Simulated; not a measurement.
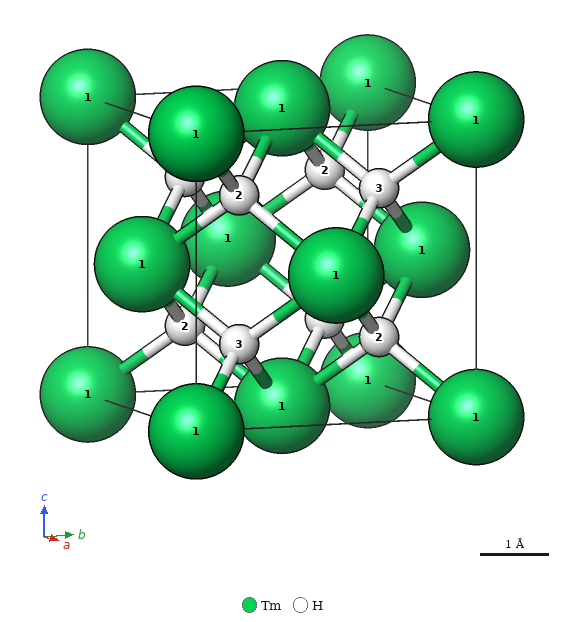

*The structure as given in the input (ball-and-stick view of the cell 4 times as large as that of the calculation, set on its symmetry axes, seen slightly off an axis; atoms are numbered from 1 in the order of the input).*

**Single-point calculation, with input and output: TmH₂**

- system: TmH₂ (Fm-3m, 3 atoms in the cell)
- method: DFT, PBE, PAW with the program's default frozen-core files, scalar-relativistic, no spin polarisation

The structure derives from an entry of the Crystallography Open Database. Its volume is 0.66 times that of the source entry. It belongs to a series of runs on one base structure; here: volume scaled by 0.66, no spin polarisation, PAW files. Figures and captions count atoms from 1; the log counts them from 0 in places.

## Log
```
Engine: dft, aarch64-unknown-linux-gnu
Pseudopotentials: kind: paw
Pseudopotential: Tm, paw, valence charge 23, recommended cutoff 420 eV (normal), Tm.paw
Pseudopotential: H, paw, valence charge 1, recommended cutoff 420 eV (normal), H.paw
Functional definition: PBE
  parameter kappa = 0.804
  parameter beta = 0.06672455060314922
  exchange = pbe_x(kappa = kappa, mu = beta*pi^2/3)
  correlation = pbe_c(beta = beta)
Crystal: 3 atoms, lattice volume = 21.759 Å³
Basis set: ecut = 420 eV, 411 PW (Γ), exchange–correlation on 48×48×48 points (8 copies of the dense FFT grid, shifted against one another)
Bands: 17, of which v1, the nominal top of the filled ones, is band 13 counted from 1 (12 counted from 0)
Symmetry: 48 space group operations
Space group: Fm-3m (ITA 225), of the structure as read, at distance tolerance 2.8e-5 Å
k-points: 35 of 729
Non-local potential: Tm, projectors of the file, l = 0: 3, l = 1: 2, l = 2: 2, l = 3: 3
Non-local potential: H, projectors of the file, l = 0: 2, l = 1: 1
PAW form: soft (Blöchl's): semilocal exchange-correlation on the pseudo side does not see the compensation charge
PAW one-centre angular grid: Tm, 590 points (default); XC on 64 Gauss nodes
PAW one-centre angular grid: H, 110 points (default); XC on 64 Gauss nodes
Initial density: superposition of atomic densities (neutral atoms: chi_scale 0, normalization atom), corrected by the library's trained network
Initial wavefunctions: pseudopotential atomic-orbital guess
Functional: x = pbe(κ = 0.804, μ = 0.2195149727645171), c = pbe(β = 0.06672455060314922)
SCF iter   1: F=—  HF=-12942.509294 eV  |F-HF|=—  |Δ(HF+E_count)|=         —  Δρ=1.76e-2  dr2=3.28e-2  ethr=1.77e-3  ⟨swp⟩=5.9  Hψ=3429  notcnv=0
preconditioner: auto → none  [metal: Δε(μ)=0.037 eV  Ē_g=12.193 eV  σ=0.030 eV  W_gap=0.29  n_scr=8 (ndim 8)  ℏωp=38.2 eV  f_vac=0.000  D(μ)=9.39/eV (n_scr^D=258)  sad-step TF]
SCF iter   2: F=—  HF=-12942.510790 eV  |F-HF|=—  |Δ(HF+E_count)|=   1.50e-3  Δρ=1.21e-2  dr2=1.79e-2  ethr=1.31e-4  ⟨swp⟩=2.1  Hψ=1242  notcnv=0  defer=2
SCF iter   3: F=—  HF=-12942.512993 eV  |F-HF|=—  |Δ(HF+E_count)|=   2.20e-3  Δρ=2.91e-3  dr2=3.18e-4  ethr=7.17e-5  ⟨swp⟩=2.7  Hψ=825  notcnv=0  defer=2
SCF iter   4: F=—  HF=-12942.511832 eV  |F-HF|=—  |Δ(HF+E_count)|=   1.16e-3  Δρ=8.53e-4  dr2=7.79e-5  ethr=1.27e-6  ⟨swp⟩=2.1  Hψ=1016  notcnv=0  defer=2
SCF iter   5: F=—  HF=-12942.511860 eV  |F-HF|=—  |Δ(HF+E_count)|=   2.71e-5  Δρ=1.73e-4  dr2=3.16e-6  ethr=3.12e-7  ⟨swp⟩=2.3  Hψ=842  notcnv=0  defer=2
SCF iter   6: F=-12942.511860 eV  HF=-12942.511860 eV  |F-HF|=1.02e-7  |Δ(HF+E_count)|=   7.06e-7  Δρ=2.08e-5  dr2=7.49e-8  ethr=4.00e-10  ⟨swp⟩=12.2  Hψ=6170  notcnv=0
SCF 1 converged in 6 iterations: F = -12942.511860 eV  dr2 = 7.49e-8
  greatest PAW one-centre occupation: 0.992 electrons in one spin orbital (limit 2), on the Tm atom at site 0 (counted from 0), in its partial waves of l = 0
```

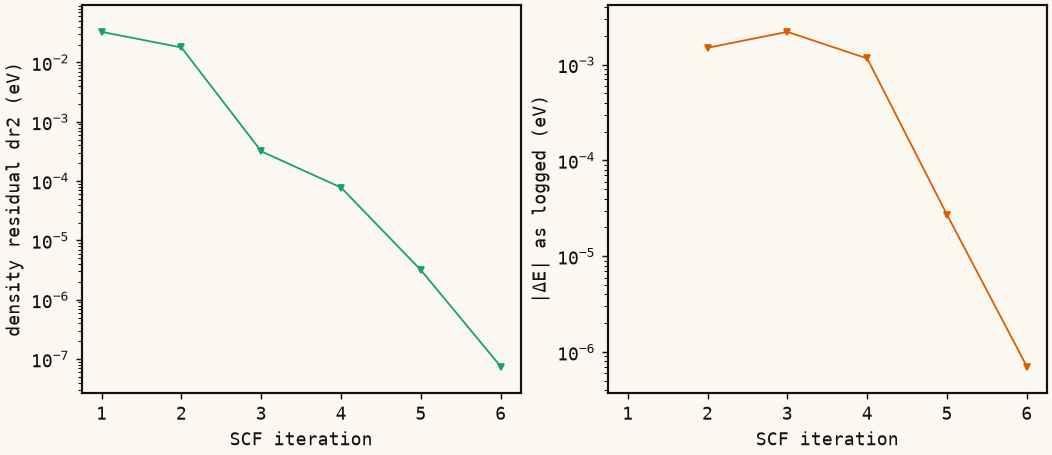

*Convergence of the self-consistent field: density residual dr2 and size of the energy change against the SCF iteration.*

The residual falls at every step.

```
SCF converged after 6 iterations
Free energy (F): -12942.511860 eV
Harris-Foulkes:  -12942.511860 eV  (|F-HF|=1.02e-7)
Internal energy: -12942.482525 eV  (E = F + TS)
E sigma→0 (E₀):  -12942.497193 eV
Entropy (-TS):   -0.029335 eV (-9.778 meV/atom)
Fermi energy:    18.203705 eV
--- Per-component energies (eV) ---
  E_band       = 199.255535
  E_kinetic    = 415.809660
  E_local      = -5168.458242  (includes V_loc(G=0)·N_el)
  E_nonlocal   = 1457.082797
  E_hartree    = 2172.573046
  E_xc         = -197.792493
  E_vxc        = -236.811209  (∫ρ·V_xc dr)
  E_paw        = -7543.015034  (= ΣΔE_a)
  E_vpaw       = -613.485928  (= ΣTr[D̂ρ^β])
  E_aug_tail   = -0.002441  (compensation charges beyond the density's cutoff)
  E_ewald      = -4078.679819
  E_smearing   = -0.029335  (= −TS)
  E_closure    = 0.000000  (closes the sum)
  Σ components = -12942.511860   (vs F -12942.511860, Δ=0.00e0)
--- Forces (eV/Å), atoms counted from 1 ---
  atom   1  Tm    -0.00000000     0.00000000    -0.00000000
  atom   2  H      0.00000000     0.00000000     0.00000000
  atom   3  H      0.00000000    -0.00000000    -0.00000000
  max |Σ_I F_I| component: 3.98e-19 eV/Å
--- Stress (GPa, compression-positive) ---
       73.809933       0.000000       0.000000
        0.000000      73.809933       0.000000
       -0.000000      -0.000000      73.809933
  P = ⅓ Tr σ = 73.8099 GPa (738.099 kbar)
--- Band table (eV; the first three rows and the last of 35) ---
  k-point 0: bands = ["-30.9791", "-3.4778", "-3.4778", "-3.4778", "8.9280", "15.7001", "17.8604", "17.8604", "17.8604", "18.1050", "18.1050", "18.1050", "20.8778", "21.0489", "21.0489", "21.0489", "25.5135"]
  k-point 1: bands = ["-30.9558", "-3.7757", "-3.5065", "-3.5065", "9.4575", "15.3373", "17.8373", "17.8770", "17.8770", "18.0500", "18.0500", "18.1061", "19.3067", "21.3246", "21.3246", "23.5430", "25.1740"]
  k-point 2: bands = ["-30.8961", "-4.4569", "-3.5782", "-3.5782", "10.6270", "14.7446", "17.7849", "17.9041", "17.9041", "17.9720", "17.9720", "18.1089", "18.5960", "21.6876", "21.6876", "25.0293", "25.0293"]
  k-point 34: bands = ["-30.7134", "-5.0363", "-4.7447", "-4.1319", "13.9249", "14.4875", "17.4410", "17.7437", "17.8468", "17.8538", "17.9747", "18.1632", "18.1872", "18.4278", "23.0899", "27.7297", "29.0617"]
```

## File rho_z.tsv
```
# z_ang	rho[e/angstrom^3]
# format = dft-planar-average/11
# lattice	0.000000000	2.215826567	2.215826567
# lattice	2.215826567	0.000000000	2.215826567
# lattice	2.215826567	2.215826567	0.000000000
# sites	3
# site	69	0.000000000	0.000000000	0.000000000
# site	1	1.107913284	1.107913284	1.107913284
# site	1	3.323739851	3.323739851	3.323739851
0.000000	3.309445e0
0.130569	3.064886e0
0.261138	2.474805e0
0.391706	1.824291e0
0.522275	1.303522e0
0.652844	9.444246e-1
0.783413	7.004686e-1
0.913982	5.247796e-1
1.044551	3.964001e-1
1.175119	3.089641e-1
1.305688	2.551021e-1
1.436257	2.263795e-1
1.566826	2.174103e-1
1.697395	2.263795e-1
1.827964	2.551021e-1
1.958532	3.089641e-1
2.089101	3.964001e-1
2.219670	5.247796e-1
2.350239	7.004686e-1
2.480808	9.444246e-1
2.611377	1.303522e0
2.741945	1.824291e0
2.872514	2.474805e0
3.003083	3.064886e0
```

## File v_z.tsv
```
# z_ang	v_es[eV]	v_tot[eV]
# format = dft-planar-average/11
# xc	pbe
# density_cutoff_ev	1680
# datasets	Tm=:simpson_from_first_knot:soft	H=:simpson_from_first_knot:soft
# lattice	0.000000000	2.215826567	2.215826567
# lattice	2.215826567	0.000000000	2.215826567
# lattice	2.215826567	2.215826567	0.000000000
# sites	3
# site	69	0.000000000	0.000000000	0.000000000
# site	1	1.107913284	1.107913284	1.107913284
# site	1	3.323739851	3.323739851	3.323739851
0.000000	-1.867697e0	-1.639025e1
0.130569	-1.507259e0	-1.598443e1
0.261138	-5.084241e-1	-1.483668e1
0.391706	8.130785e-1	-1.324191e1
0.522275	2.438005e0	-1.120854e1
0.652844	4.449916e0	-8.648449e0
0.783413	6.870426e0	-5.558825e0
0.913982	9.683697e0	-2.007989e0
1.044551	1.249360e1	1.560034e0
1.175119	1.489406e1	4.660891e0
1.305688	1.651204e1	6.750669e0
1.436257	1.724791e1	7.642419e0
1.566826	1.745034e1	7.849132e0
1.697395	1.724791e1	7.642419e0
1.827964	1.651204e1	6.750669e0
1.958532	1.489406e1	4.660891e0
2.089101	1.249360e1	1.560034e0
2.219670	9.683697e0	-2.007989e0
2.350239	6.870426e0	-5.558825e0
2.480808	4.449916e0	-8.648449e0
2.611377	2.438005e0	-1.120854e1
2.741945	8.130785e-1	-1.324191e1
2.872514	-5.084241e-1	-1.483668e1
3.003083	-1.507259e0	-1.598443e1
```

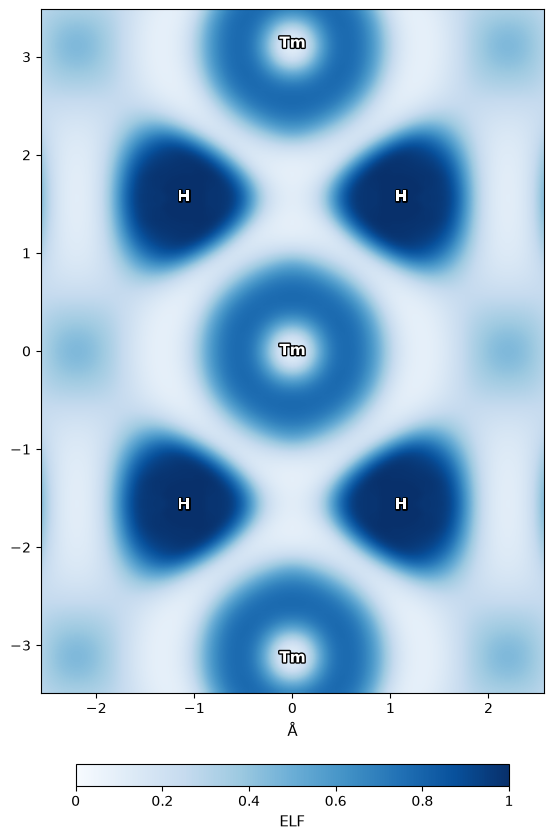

*ELF on the (011) plane of the conventional cell.*

Tm–H (1.92 Å): the ELF climbs to about 1 towards the hydrogen, as it does in any bond to H. The strong features right at Tm lie inside the PAW spheres (semicore, d or f shells) and say nothing about bonding. The fields are those of the smooth PAW valence density.

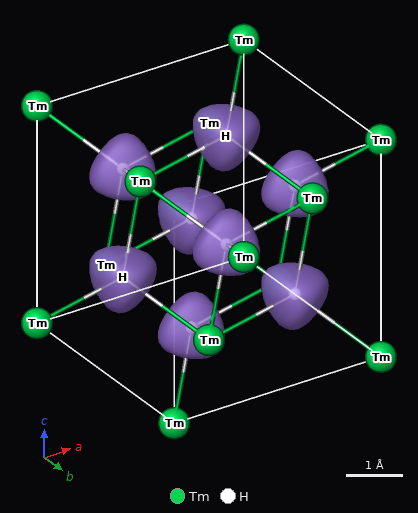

*Isosurface of the electron localisation function at 0.75 (purple), seen at an oblique angle. Core shells and regions of very low density are left out. Sticks mark near contacts. The outline is the cell set on symmetry axes.*

Profiles from the grid: Tm–H (1.92 Å): the ELF climbs to about 1 towards the hydrogen.

The run was set up as follows.

## Input
```yaml
crystal:
  lattice:
    - [0.0, 2.2158265674, 2.2158265674]
    - [2.2158265674, 0.0, 2.2158265674]
    - [2.2158265674, 2.2158265674, 0.0]
  atoms:
    - { symbol: Tm, position: [0.0, 0.0, 0.0] }
    - { symbol: H, position: [0.25, 0.25, 0.25] }
    - { symbol: H, position: [0.75, 0.75, 0.75] }
kpoints:
  mp_grid: { grid: [9, 9, 9] }
scf:
  occupations: { method: fermi_dirac, width: 0.03 }
hamiltonian:
  xc: pbe
  pseudopotentials: { kind: paw }
output:
  forces: true
  stress: true
  eigenvalues: true
  write_density: true
  write_potential: true
  elf: true
  volumetric_format: npy
```

Command:
```bash
dft run input.yaml --threads 2 --pin off --max-ram 6144MiB --backend cpu --events-out ev --progress --plain --runs-dir out
```

## Results in brief

- outcome: converged
- space group (tolerance 0.01 Å): Fm-3m (225)
- electrons treated: 25
- free energy: −12942.5119 eV
- Fermi energy: 18.204 eV
- pressure: 73.81 GPa
- largest force (length of the vector): under 0.001 eV/Å
- hardware: 2 threads of Arm Neoverse V2, 24 GiB of memory available, shared host
- wall time: 0.83 s (CPU time 1.5 s)
- peak memory: 0.28 GiB

## Remarks

The f shell of Tm is treated without spin polarisation, U or localised f states, so volume, moduli and energies can differ much from those of the real material. The cell is under a pressure of 74 GPa at this level, so it is not at its equilibrium volume.
